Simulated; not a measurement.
# Zn_i (4-fold void) in ZnSe (F-43m), charge −1, part 2 of 2

Aim: the structure, spin and electronic states of Zn_i (4-fold void) in ZnSe (F-43m) with charge −1. The model is a cell of 54 host atoms with 1 Zn put in.

Plane-wave PAW DFT, r2SCAN; relaxation and single points of a defect supercell at fixed charge in a uniform background.

So far: The starting structure; Relaxation, r2SCAN.

## 2. Relaxation, r2SCAN (continued)

Level of this step: plane-wave PAW DFT, r2SCAN; relaxation of all atoms of a defect supercell at fixed charge in a uniform background; PAW set soft_1.

The steps of the relaxation:

```csv
step,energy less that of the first step (eV),largest force component (eV/Å)
1,0.0000,1.1451
2,-0.6654,0.4910
3,-0.8120,0.1021
4,-0.8279,0.0535
5,-0.8309,0.0250
6,-0.8313,0.0134
```

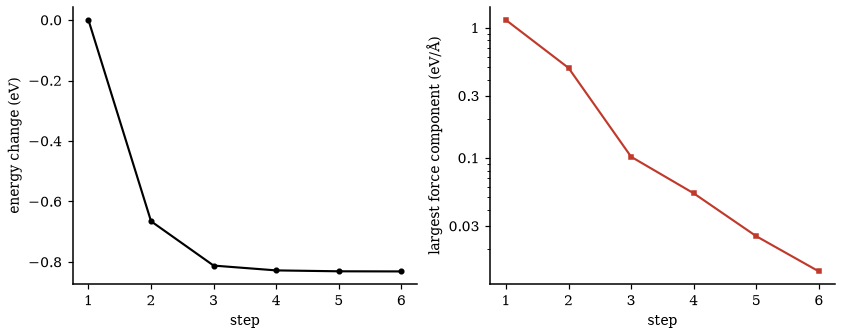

Energy and largest force along the relaxation.

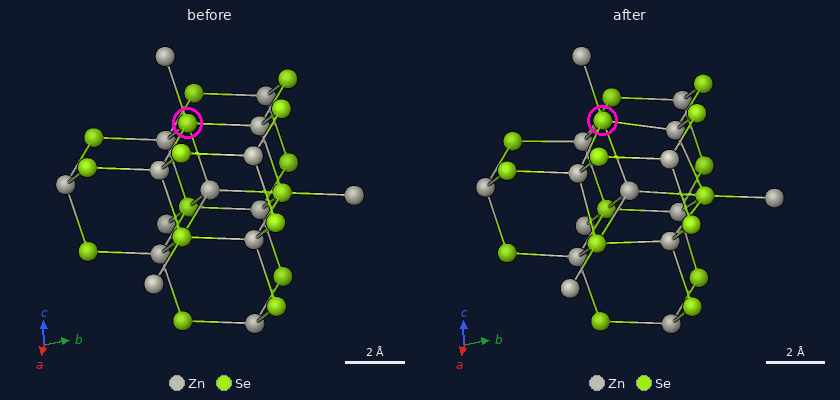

Before and after: the atoms that start within 5 Å of the centre. Se14, which moves most, is ringed if it is among them.

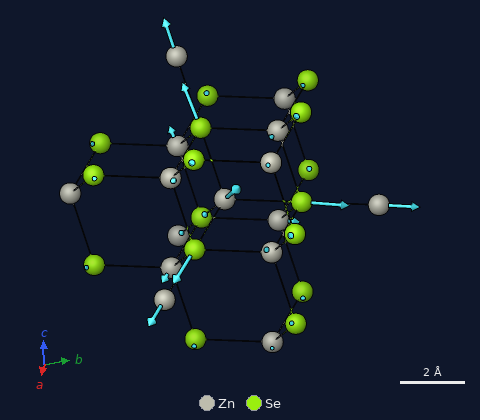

Displacements in the relaxation from the typed sites near the centre, exaggerated, the mean shift taken out; the longest in the cell stands for 0.24 Å.

The atoms that moved most (Å, from the sites as typed, ahead of the random displacement, the mean shift of all atoms taken out):

```csv
atom,dx,dy,dz,length
Se14,0.123,0.123,-0.169,0.242
Zn55,0.139,0.138,0.134,0.237
Se36,-0.165,0.119,0.121,0.237
Se6,0.120,-0.165,0.120,0.236
Zn15,0.114,0.113,-0.116,0.198
Zn11,0.109,-0.114,0.114,0.194
Zn53,-0.114,0.111,0.111,0.194
Zn13,0.042,0.042,-0.056,0.081
```

The largest force component ends at 0.0134 eV/Å, within the tolerance of 0.02 eV/Å. The energy fell by 0.83 eV, counted from the randomly displaced start.

Neighbours of Zn55 at the end:

```csv
atom,distance (Å)
Se6,2.622
Se14,2.623
Se36,2.623
Se18,2.653
Zn31,2.668
Zn1,2.669
Zn23,2.675
Zn13,3.026
Zn35,3.028
Zn5,3.029
```

## 3. Single point on the relaxed structure

The relaxed structure is kept and the sampling changed to a 2×2×2 shifted mesh. This run also reports how far each state near the gap is spread, and the spin density at the nuclei.

The sampling is now a 2×2×2 shifted mesh.

qm1_M1.point/input.yaml reads:

```yaml
crystal:
  checkpoint: "../qm1_M1.relax.run"
  host: checkpoint
total_charge: -1
basis:
  ecutwfc: 500
  xc_grid: 2
hamiltonian:
  xc: r2scan
  pseudopotentials: { kind: paw, paw: { folder: soft_1 } }
kpoints:
  mp_grid: { grid: [2, 2, 2], shift: [0.5, 0.5, 0.5] }
magnetization:
  spin_polarized: true
  initial_magnetization: 1
  spin_locking: { lock_magnetization: hard }
scf:
  occupations: { method: fermi_dirac, width: 0.01 }
  max_iter: 60
output:
  forces: true
  eigenvalues: true
  charged_corrections:
    epsilon: 7.48
    static_epsilon: 10.54
    defect_position: [0.166667, 0.833333, 0.833333]
  eigenstates: { localisation: true }
  populations: true
  efg: {}
checkpoint:
  read: "../qm1_M1.relax.run"
  write: "../qm1_M1.point.run"
  compress: false
  write_wavefunctions: false
  write_every: 100000
```

The run is started by

```sh
> dft run input.yaml --threads 5 --pin off --max-ram 37683MiB --backend cuda --events-out ev --progress --plain --runs-dir out
```

Numbers of over 12 decimals in the logs are rounded to 6 here.

The log of the run:

```text
[...]
crystal.checkpoint: the structure is that of <dir>, a `relax` run, at its step 6: its result, under r2scan at a charge of -1 e; 55 atoms read, 0 with a starting moment; crystal.structure_sha256 for this input is
[...]
concurrent solve slots: 4 of 5 are kept, ahead of what memory takes: no pass of the eigensolver takes more rounds on 4
[...]
GPU FFT provider: cuFFT
GPU libraries: cuBLAS 13.8.2, cuFFT 12.4.0, cuSOLVER 12.3.4
Crystal: 55 atoms, lattice volume = 1227.092 Å³
Basis set: ecut = 500 eV, 30923 PW (Γ), exchange–correlation on 180×180×180 points (8 copies of the dense FFT grid, shifted against one another)
Bands: 462, of which v1, the nominal top of the filled ones, is band 385 counted from 1 (384 counted from 0)
Symmetry: 1 space group operations
[...]
k-points: 4 of 8 (time reversal used)
[...]
Stability of the state it starts from, as read at its close in the collinear treatment: not read, because the mixer in use, unlike msr1, does not test its closes by its own steps (another_mixer); its run was given moments
Starting moments: Σ|m| = 1 μB on 55 of 55 sites; this step starts from the density that it was given
[...]
GPU buffer pool allocated for 729000 grid points (all kernels)
[...]
SCF iter   1: F=—  HF=-241061.444292 eV  |F-HF|=—  |Δ(HF+E_count)|=         —  Δρ=1.19e-3 (↑1.19e-3 ↓1.07e-3)  dr2=1.25e-1  dr2_τ=4.09e-4  dr2_m=8.24e-4  M=1.000 μB ∫|m|=1.057 μB  β_m=1.20  ethr=1.54e-5  ⟨swp⟩=6.2  Hψ=20155  notcnv=0
[...]
spin=Collinear: Kerker preconditioning applied to the charge; magnetization (m = ρ↑ − ρ↓) channel mixes plain (no charge-response kernel on spin).
SCF iter   2: F=—  HF=-241061.439906 eV  |F-HF|=—  |Δ(HF+E_count)|=   4.39e-3  Δρ=8.60e-4 (↑8.60e-4 ↓8.54e-4)  dr2=8.61e-2  dr2_τ=4.88e-5  dr2_m=6.78e-5  M=1.000 μB ∫|m|=1.044 μB  β_m=1.20  ethr=1.54e-5  ⟨swp⟩=2.1  Hψ=4326  notcnv=0  κ⁻¹=1.0e0(r=1)
[...]
SCF iter  19: F=-241061.424895 eV  HF=-241061.424895 eV  |F-HF|=1.56e-8  |Δ(HF+E_count)|=   3.44e-8  Δρ=6.74e-7 (↑6.17e-7 ↓6.74e-7)  dr2=2.43e-8  dr2_τ=6.56e-11  dr2_m=6.72e-10  M=1.000 μB ∫|m|=1.043 μB  ethr=8.62e-12  ⟨swp⟩=3.1  Hψ=10163  notcnv=0
SCF 1 converged in 19 iterations: F = -241061.424895 eV  dr2 = 2.43e-8
[...]
this state was not tested for a lower state beside it, because the mixer in use, unlike msr1, does not test its closes by its own steps (another_mixer; see scf.mixing.algorithm and scf.lower_state_search)
SCF converged after 19 iterations
Magnetization: 1.0000 μB (385.0000 up, 384.0000 down)
Absolute magnetization: 1.0461 μB (∫|ρ↑−ρ↓|, with the PAW one-centre terms)
[...]
Per-site moments (μB) at R_I (Å): [(0.010307, 1.007747), (0.00791977, 1.007747), (0.00891416, 1.009517), [... 52 left out ...]
Free energy (F): -241061.424895 eV
[...]
Internal energy: -241061.417970 eV  (E = F + TS)
E sigma→0 (E₀):  -241061.421432 eV
Entropy (-TS):   -0.006925 eV (-0.126 meV/atom)
Fermi energy:    9.256183 (↑ 9.608212, ↓ 8.795224) eV
[...]
--- Forces (eV/Å), atoms counted from 1 ---
  atom   1  Zn    -0.07320110    -0.04140005    -0.04365365
  atom   2  Se     0.06987543     0.06059291     0.06119995
  [... 2 atoms left out ...]
  atom   5  Zn    -0.03325573     0.07134840    -0.03538072
  atom   6  Se     0.25326815    -0.24894056     0.26127117
  [... 6 atoms left out ...]
  atom  13  Zn    -0.03248668    -0.03259162     0.07386365
  atom  14  Se     0.25314708     0.24855276    -0.24483625
  [... 3 atoms left out ...]
  atom  18  Se    -0.12068564    -0.11973445    -0.11898797
  [... 4 atoms left out ...]
  atom  23  Zn    -0.04268198    -0.04175410    -0.07030177
  [... 7 atoms left out ...]
  atom  31  Zn    -0.04352063    -0.07151366    -0.04126856
  [... 4 atoms left out ...]
  atom  36  Se    -0.24601051     0.25720447     0.25472510
  [... 18 atoms left out ...]
  atom  55  Zn    -0.06482646    -0.06277767    -0.06144482
  max |Σ_I F_I| component: 5.29e-4 eV/Å
--- PAW observables at the nuclei: V_zz in 10²¹ V/m², potentials from the cell's mean, atoms counted from 1 ---
  atom   1  Zn V_zz =    +0.602625   η = 0.8551   by run symmetry: allowed
            electrostatic potential = -3942.830519 V   contact ρ = 169881.508182 e/Å³   contact ρ_s (e/Å³): all electrons +1.463033, valence +1.477192
  [... 6 lines on atoms farther from the defect left out ...]
  atom   5  Zn V_zz =    +1.301533   η = 0.7734   by run symmetry: allowed
[...]
atom   6  Se V_zz =    +2.514404   η = 0.1569   by run symmetry: allowed
[...]
atom  13  Zn V_zz =    +1.317349   η = 0.7750   by run symmetry: allowed
[...]
atom  14  Se V_zz =    +2.449908   η = 0.1363   by run symmetry: allowed
[...]
atom  18  Se V_zz =    +4.301230   η = 0.0108   by run symmetry: allowed
[...]
atom  23  Zn V_zz =    +0.567347   η = 0.9694   by run symmetry: allowed
[...]
atom  31  Zn V_zz =    +0.595532   η = 0.8072   by run symmetry: allowed
[...]
atom  36  Se V_zz =    +2.531771   η = 0.1483   by run symmetry: allowed
[...]
atom  55  Zn V_zz =    +0.764303   η = 0.0357   by run symmetry: allowed
[...]
--- Charged-cell corrections in eV (Makov–Payne, q = -1.000 e, ε = 7.480 of the electrons, 10.540 with the ions) ---
[...]
E_corr1          = +0.259677  (monopole, q²α_M/2εL)
  F Makov-Payne    = n/a  (the rows are of the electrons' constant alone; dft place-levels tells what screens the charge)
[...]
--- Band table (eV; the first three rows and the last of 8) ---
[...]
[... further k-points left out ...]
--- Löwdin populations: 55 sites ---
  site symbol       q [e]    m [muB]
     0     Zn     10.7643     0.0224
     1     Se     17.1177     0.0093
  [... 2 atoms left out ...]
     4     Zn     10.7459     0.0277
     5     Se     17.0923     0.0117
  [... 6 atoms left out ...]
    12     Zn     10.7462     0.0278
    13     Se     17.0923     0.0120
  [... 3 atoms left out ...]
    17     Se     17.1173     0.0096
  [... 4 atoms left out ...]
    22     Zn     10.7635     0.0220
  [... 7 atoms left out ...]
    30     Zn     10.7646     0.0225
  [... 4 atoms left out ...]
    35     Se     17.0922     0.0118
  [... 18 atoms left out ...]
    54     Zn     11.5237     0.0216
  spilling = 0.007155 (of n_electrons = 769.000000)
```

Run time: 34 s. Hardware: 1 × NVIDIA H100 80GB HBM3 with 5 threads of AMD EPYC 7R13 (Zen 3), shared host; peak memory 3.8 GiB; 2.3 min of CPU time.

The column dr2 measures how far the density is from self-consistency, as an energy; F and HF (Harris–Foulkes) agree once it is small.

Under r2SCAN at a 2×2×2 shifted mesh the largest force component on this structure is 0.26 eV/Å, so it isn't at rest in these settings.

From eigenstates.tsv, first k-point; energies on the run's zero. The participation number counts the atoms that a state is spread over, of 55; bands count from 0.

```csv
spin,band,energy (eV),occupation,participation,largest share on,share
down,378,5.736,1.00,35.5,Se48,0.05
down,379,5.931,1.00,42.7,Se14,0.04
down,380,5.932,1.00,42.7,Se36,0.04
down,381,6.347,1.00,41.1,Se14,0.04
down,382,6.348,1.00,41.0,Se36,0.04
down,383,8.142,1.00,9.9,Zn55,0.25
down,384,8.904,0.00,50.1,Zn55,0.03
down,385,9.543,0.00,48.6,Zn17,0.04
down,386,9.664,0.00,46.7,Zn17,0.05
down,387,9.738,0.00,22.8,Zn1,0.09
down,388,9.742,0.00,23.1,Zn23,0.12
up,381,6.340,1.00,41.1,Se14,0.04
up,382,6.341,1.00,41.1,Se36,0.04
up,383,8.110,1.00,10.0,Zn55,0.25
up,384,8.855,1.00,50.0,Zn55,0.03
up,385,9.487,1.00,48.3,Zn17,0.04
up,386,9.610,0.46,46.4,Zn17,0.05
up,387,9.705,0.00,22.8,Zn1,0.09
up,388,9.711,0.00,23.0,Zn23,0.12
up,389,9.848,0.00,47.7,Zn19,0.04
up,390,9.941,0.00,38.9,Zn21,0.06
up,391,9.942,0.00,38.9,Zn37,0.05
```

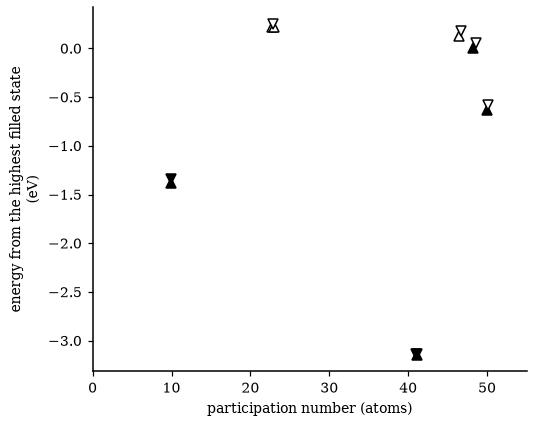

States next to the filling edge at the first k-point: energy against spread. Filled marks are occupied, open marks empty; triangles up and down are the spins.

Löwdin populations of the atoms near the centre, and their excess over far atoms of the same element, which can also hold differences between inequivalent host sites (the log counts sites from 0):

```csv
atom,distance from the centre (Å),electrons,excess
Zn55,0.24,11.524,0.794
Se18,2.41,17.117,0.000
Se6,2.69,17.092,-0.025
Se36,2.69,17.092,-0.025
Se14,2.69,17.092,-0.025
Zn1,2.80,10.764,0.035
Zn23,2.80,10.763,0.034
Zn31,2.80,10.765,0.035
```

The atoms' spheres hold 0.48 of the 1 μB, none over 0.02 μB.

Contact couplings A = (2/3) μ0 ge μB gN μN ρs / (2S h), for each element's most abundant magnetic isotope:

```csv
atom,isotope,distance from the centre (Å),contact spin density (e/Å³),A (MHz)
Se18,77Se,2.41,2.53,320.5
Se22,77Se,4.69,1.98,251.6
Se38,77Se,4.68,1.98,250.9
Se26,77Se,4.69,1.98,250.7
Se44,77Se,7.35,1.91,242.5
Se28,77Se,7.35,1.91,242.0
Se40,77Se,7.35,1.91,241.9
Se20,77Se,7.33,1.74,221.1
Se8,77Se,4.72,1.74,220.2
Se50,77Se,4.72,1.73,219.9
```

From the caveats of place-levels on the r2SCAN run of this state at a 2×2×2 shifted mesh, each cut to its opening words:

- charge −1 (1 μB): how wide its charge is, is not read beside other atoms or cores, and a band state would take no correction
- charge −1 (1 μB): a band-filling correction moves a carrier to the host's band edge, which changes its energy by -1.322 eV
- charge −1 (1 μB): the host's ions (past the first shell or, of a walk that freed a part, those that it held) aren't shown at rest: they stand up to 0.200 Å off their sites, 4.17 [...]
- charge −1 (1 μB): its moments are held at its close (magnetization.spin_locking), by a field of 0.352 eV a Bohr magneton, and its energy and levels are of the state that this [...]
- charge −1 (1 μB): flagged: stability check not made

## 4. Results

```
charge                                                                 : −1
total moment                                                           : 1.00 μB, locked in the input
energy gained in the first finished relaxation of this state as set up : 0.83 eV, from the start as set up
largest displacement from the places given at the start                : 0.24 Å
neighbours of Zn55                                                     : Se 2.62, Se 2.62, Se 2.62, Se 2.65, Zn 2.67, Zn 2.67, Zn 2.67 Å
states at the filling edge                                             : filled in part
```

In words: At charge −1 the cell relaxes by 0.83 eV from its start (a figure that depends in part on that start) in its first finished relaxation; after the last one (r2SCAN) atoms stand up to 0.24 Å from the places given at the start. place-levels (r2SCAN) holds charge −1 at 1 μB, and puts (0/−1) at 1.86 eV (with band filling) (no change of the lowest state) above the valence top, with a gap of 1.86 eV. The energy fell by 0.831 eV from the randomly displaced start; against the sites as typed, Se14 ends farthest off, by 0.24 Å, once the mean shift is taken out. Against a neutral run at the same places, place-levels reads the difference in charge as wide (3.78 Å where it is widest against the cell, wide from 1.70 Å); the carrier so read can be that of either run. Under r2SCAN at a 2×2×2 shifted mesh, some levels at the filling edge are filled in part, under a smearing of 0.01 eV. Under r2SCAN at a 2×2×2 shifted mesh, the place-levels run that reads this state adds a band-filling term of -1.32 eV, which it does where it finds carriers beyond a band edge of the host. Under r2SCAN the spin or a carrier reads as spread out; as far as it is, those hyperfine couplings shrink as the cell grows and aren't those of a centre alone. Limits: r2SCAN makes the gap too small and tends to spread out bound carriers; force components of up to 0.26 eV/Å remain in a run at the final settings.

[Logs are printed without paths, hosts, clocks, repeated set-up lines and the standing remarks that a program may print on its own settings, such as how far it seeks lower states.]

[Hosts, paths, dates, database ids (printed as entryN), source tags and the programs' standing remarks are cut or masked in the printed files.]

[A defect's name tells the site on which it was built; relaxed atoms can leave that site.]

[For some hosts the program warned that the k-mesh of the response run may be too coarse for force constants and the static dielectric constant; such warnings are not shown here.]
